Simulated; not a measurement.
# Charge state −1 of V_B-H2 in BP (F-43m), part 2 of 2

Aim: the structure, spin and electronic states of V_B-H2 in BP (F-43m) with charge −1. The model is a cell of 64 host atoms with 1 B taken out and 2 H put in.

Plane-wave PAW DFT, LDA; relaxation and single points of a defect supercell at fixed charge in a uniform background.

So far. Step 2 (Geometry, LDA): Neighbours of the added atoms: H64: P8 1.45, H65 1.46, P46 1.95 Å; H65: P31 1.45, H64 1.46, P46 1.97 Å.

## Step 3: Levels and charges at this geometry

Level of this step: plane-wave PAW DFT, LDA; single point of a charged defect supercell on the structure relaxed with LDA.

Defect states can disperse in a cell of this size, so the energy is taken again at a 2×2×2 shifted mesh, on the relaxed structure. This run also reports how far each state near the gap is spread.

The sampling is now a 2×2×2 shifted mesh.

Contents of qm1.point/input.yaml:

```yaml
crystal:
  checkpoint: "../qm1.relax_smeared.run"
  host: checkpoint
total_charge: -1
basis:
  ecutwfc: 420
  xc_grid: 2
hamiltonian:
  xc: lda
kpoints:
  mp_grid: { grid: [2, 2, 2], shift: [0.5, 0.5, 0.5] }
scf:
  occupations: { method: fermi_dirac, width: 0.01 }
  max_iter: 60
output:
  forces: true
  eigenvalues: true
  charged_corrections:
    epsilon: 9.3
    static_epsilon: 9.45
    defect_position: [0.5, 0.5, 0.5]
  eigenstates: { localisation: true }
  populations: true
  band_densities: [{ bands: [v1, v1] }, { bands: [c1, c1] }]
  write_density: true
  write_potential: true
  volumetric_format: npy
checkpoint:
  write: "../qm1.point.run"
  compress: false
  write_wavefunctions: false
  write_every: 100000
```

The run is started by

```
$ dft run input.yaml --threads 4 --pin off --max-ram 7536MiB --backend cpu --events-out ev --progress --plain --runs-dir out
```

Numbers of over 12 decimals in the logs are rounded to 6 here.

What it wrote:

```text
[...]
crystal.checkpoint: the structure is that of <dir>, a `relax` run, at its step 8: its result, under lda at a charge of -1 e; 65 atoms read, 0 with a starting moment; no density is read with it (checkpoint.read); crystal.structure_sha256 for this input is
[...]
Crystal: 65 atoms, lattice volume = 724.303 Å³
Basis set: ecut = 420 eV, 14147 PW (Γ), exchange–correlation on 128×128×128 points (8 copies of the dense FFT grid, shifted against one another)
Bands: 193, of which v1, the nominal top of the filled ones, is band 128 counted from 1 (127 counted from 0)
Symmetry: 1 space group operations
[...]
k-points: 4 of 8 (time reversal used)
[...]
SCF iter   1: F=—  HF=-27920.916802 eV  |F-HF|=—  |Δ(HF+E_count)|=         —  Δρ=6.27e-3  dr2=3.46e-1  ethr=1.77e-3  ⟨swp⟩=7.8  Hψ=3883  notcnv=0  defer=74
[...]
SCF iter   7: F=-27920.815977 eV  HF=-27920.815977 eV  |F-HF|=1.17e-8  |Δ(HF+E_count)|=   3.13e-8  Δρ=1.13e-6  dr2=1.81e-8  ethr=3.91e-11  ⟨swp⟩=19.0  Hψ=6575  notcnv=0
SCF 1 converged in 7 iterations: F = -27920.815977 eV  dr2 = 1.81e-8
[...]
SCF converged after 7 iterations
Free energy (F): -27920.815977 eV
[...]
Internal energy: -27920.815977 eV  (E = F + TS)
E sigma→0 (E₀):  -27920.815977 eV
Fermi energy:    10.391944 eV
[...]
--- Forces (eV/Å), atoms counted from 1 ---
  atom   1  B     -0.00509292     0.00114041     0.00070036
  atom   2  B      0.04728673     0.04413759     0.03077707
  [... 5 atoms left out ...]
  atom   8  P     -0.06977225    -0.00839719    -0.28662029
  [... 10 atoms left out ...]
  atom  19  B      0.03320408     0.03049993    -0.00911245
  [... 8 atoms left out ...]
  atom  28  B      0.03477911    -0.00963549     0.02795449
  [... 2 atoms left out ...]
  atom  31  P     -0.07900315    -0.27118165    -0.00642756
  [... 10 atoms left out ...]
  atom  42  B      0.10966100     0.06245812     0.06520172
  [... 1 atom left out ...]
  atom  44  B     -0.07173880    -0.05888591    -0.01760471
  [... 1 atom left out ...]
  atom  46  P      0.05422937    -0.08731362    -0.09193546
  [... 6 atoms left out ...]
  atom  53  P     -0.59069477     0.64602976     0.64538363
  [... 10 atoms left out ...]
  atom  64  H      0.17183119     0.00886531    -0.15438725
  atom  65  H      0.18143924    -0.16302765     0.01285955
  max |Σ_I F_I| component: 4.07e-6 eV/Å
--- Charged-cell corrections in eV (Makov–Payne, q = -1.000 e, ε = 9.300 of the electrons, 9.450 with the ions) ---
[...]
E_corr1          = +0.244589  (monopole, q²α_M/2εL)
  F Makov-Payne    = n/a  (the rows are of the electrons' constant alone; dft place-levels tells what screens the charge)
[...]
--- Band table (eV) ---
[...]
[... further k-points left out ...]
--- Löwdin populations: 65 sites ---
  site symbol       q [e]
     0      B      3.7158
     1      B      3.7187
  [... 5 atoms left out ...]
     7      P      4.3490
  [... 10 atoms left out ...]
    18      B      3.7230
  [... 8 atoms left out ...]
    27      B      3.7237
  [... 2 atoms left out ...]
    30      P      4.3436
  [... 10 atoms left out ...]
    41      B      3.7197
  [... 1 atom left out ...]
    43      B      3.7121
  [... 1 atom left out ...]
    45      P      4.5722
  [... 6 atoms left out ...]
    52      P      4.7050
  [... 10 atoms left out ...]
    63      H      0.9774
    64      H      0.9766
  spilling = 0.008241 (of n_electrons = 256.000000)
--- Band densities, each state counted as filled ---
  window                                       electrons  max residual (eV)  cut levels
  bands: [v1, v1]                               2.000000             1.9e-9           0
  bands: [c1, c1]                               2.000000             1.1e-4           0
```

The job ended after 37 s (4 threads of Arm Neoverse V1, shared host; peak memory 2.6 GiB).

The column dr2 measures how far the density is from self-consistency, as an energy; F and HF (Harris–Foulkes) agree once it is small.

Under LDA at a 2×2×2 shifted mesh the largest force component on this structure is 0.65 eV/Å, so it isn't at rest in these settings.

States next to the filling edge at the first k-point, on the run's own zero (eigenstates.tsv). The participation number counts the atoms that a state is spread over, of 65; bands count from 0.

| spin | band | energy (eV) | occupation | participation | largest share on | share |
| --- | --- | --- | --- | --- | --- | --- |
| both | 122 | 8.079 | 2.00 | 50.3 | B1 | 0.04 |
| both | 123 | 8.218 | 2.00 | 54.7 | B51 | 0.03 |
| both | 124 | 8.645 | 2.00 | 49.5 | P46 | 0.06 |
| both | 125 | 8.702 | 2.00 | 52.5 | P53 | 0.05 |
| both | 126 | 9.365 | 2.00 | 24.3 | P46 | 0.14 |
| both | 127 | 9.857 | 2.00 | 9.4 | P53 | 0.30 |
| both | 128 | 10.966 | 0.00 | 63.2 | P31 | 0.02 |
| both | 129 | 11.001 | 0.00 | 60.7 | P5 | 0.02 |
| both | 130 | 11.003 | 0.00 | 60.4 | B2 | 0.02 |
| both | 131 | 11.466 | 0.00 | 63.9 | P30 | 0.02 |
| both | 132 | 11.544 | 0.00 | 62.7 | P61 | 0.02 |

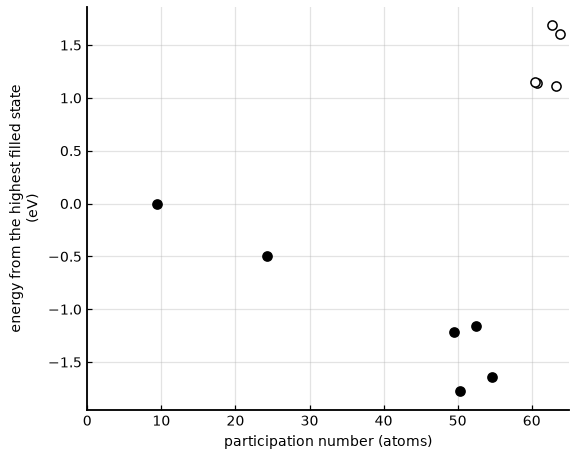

States next to the filling edge at the first k-point: energy against spread. Filled marks are occupied, open marks empty.

Under LDA at the first k-point of a 2×2×2 shifted mesh, the highest filled state is spread over 9 of 65 atoms, and the lowest empty one, 1.11 eV above it, is spread over 63 of 65 atoms.

Löwdin populations of the atoms near the centre, and their excess over far atoms of the same element, which can also hold differences between inequivalent host sites (the log counts sites from 0):

| atom | distance from the centre (Å) | electrons | excess |
| --- | --- | --- | --- |
| H65 | 0.82 | 0.977 | - |
| H64 | 0.82 | 0.977 | - |
| P46 | 1.95 | 4.572 | 0.337 |
| P53 | 2.08 | 4.705 | 0.470 |
| P8 | 2.08 | 4.349 | 0.114 |
| P31 | 2.09 | 4.344 | 0.109 |
| B42 | 3.16 | 3.720 | -0.003 |
| B19 | 3.17 | 3.723 | 0.001 |

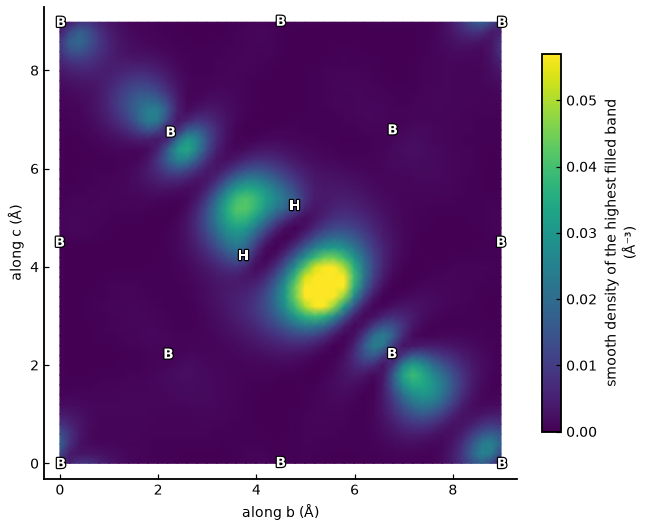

Smooth density of the highest filled band in the bc plane at fractional x = 0.500, through the centre, with atoms of B and H within 0.45 Å of it.

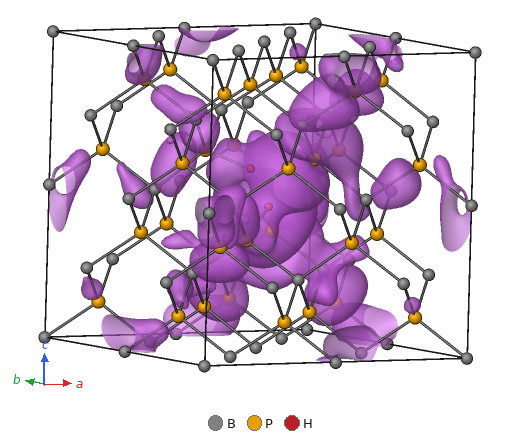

Surface of smooth density of the highest filled band = 0.005 Å⁻³, which holds about 70 % of the integral of its size. Bonds to atoms that aren't drawn are left out.

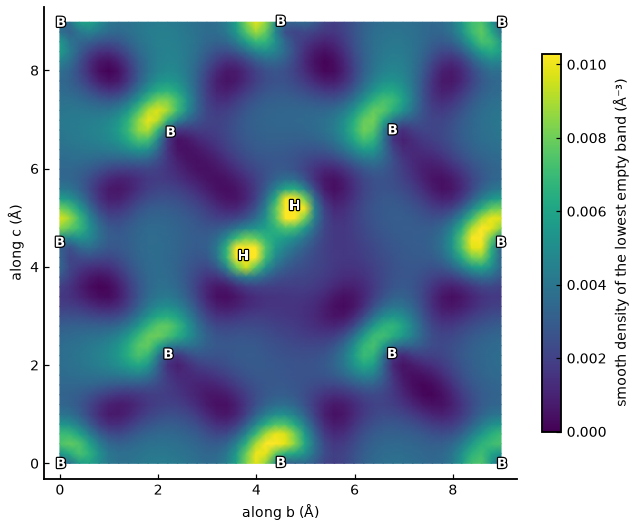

Smooth density of the lowest empty band in the bc plane at fractional x = 0.500, through the centre, with atoms of B and H within 0.45 Å of it.

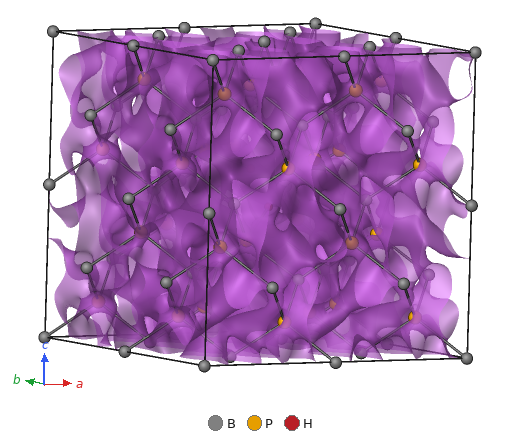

Surface of smooth density of the lowest empty band = 0.0025 Å⁻³, which holds about 70 % of the integral of its size. Bonds to atoms that aren't drawn are left out.

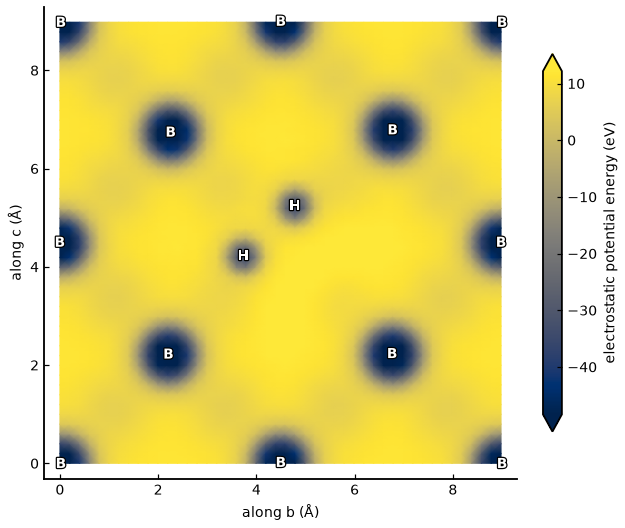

Electrostatic potential energy in the bc plane at fractional x = 0.500, through the centre, with atoms of B and H within 0.45 Å of it. With pseudopotentials it is smooth inside the atoms' cores, unlike the true potential.

From the caveats of place-levels on the LDA run of this state at a 2×2×2 shifted mesh, each cut to its opening words:

- charge −1: it parts from the run at its places by a charge that spreads by about 2 Å along one vector (1.6 Å or more is wide), by its potential at epsilon 9.3, taken for [...]
- charge −1: its alignment with the host at atomic sites is doubtful: the mean over the far sites moves by -0.0675 eV from their farther parts to their nearer, more than [...]
- charge −1: the host's ions (past the first shell or, of a walk that freed a part, those that it held) aren't shown at rest: they stand up to 0.055 Å off their sites, 5.37 [...]
- charge −1: its displacements don't fall off away from the defect: farther atoms stand 0.013 Å off the host's places

## Step 4: Outcome

| Quantity | Value |
| --- | --- |
| charge | −1 |
| total moment | none, the run has no spin polarisation |
| energy gained in the first finished relaxation of this state as set up | 3.35 eV, from the start as set up |
| largest displacement from the places given at the start | 0.47 Å |
| atoms nearest to the centre | H 0.82, H 0.82, P 1.95, P 2.08, P 2.08, P 2.09 Å |
| highest filled state at the first k-point | spread over 9 of 65 atoms |
| lowest empty state at the first k-point | 1.11 eV above it, spread over 63 of 65 atoms |

What this shows: At charge −1 the cell relaxes by 3.35 eV from its start (a figure that depends in part on that start) in its first finished relaxation; after the last one (LDA) atoms stand up to 0.47 Å from the places given at the start; at the first k-point the highest filled state is spread over 9 of 65 atoms and the lowest empty one lies 1.11 eV above it. place-levels (LDA) holds charge −1 at 0 μB (lowest) and 2 μB (1.12 eV over the lowest), and puts (0/−1) at 0.58 eV above the valence top, with a gap of 1.14 eV. The energy fell by 3.349 eV from the randomly displaced start; against the sites as typed, H64 ends farthest off, by 0.47 Å, once the mean shift is taken out. Against a neutral run at the same places, place-levels reads the difference in charge as wide (2.02 Å where it is widest against the cell, wide from 1.56 Å); the carrier so read can be that of either run. Keep in mind: the images are only 9.0 Å apart; LDA makes the gap too small and tends to spread out bound carriers; force components of up to 0.65 eV/Å remain in a run at the final settings.

[Logs are printed without paths, hosts, clocks, repeated set-up lines and the standing remarks that a program may print on its own settings, such as how far it seeks lower states.]

[Hosts, paths, dates, database ids (printed as entryN), source tags and the programs' standing remarks are cut or masked in the printed files.]

[A defect's name tells the site on which it was built; relaxed atoms can leave that site.]

[For some hosts the program warned that the k-mesh of the response run may be too coarse for force constants and the static dielectric constant; such warnings are not shown here.]
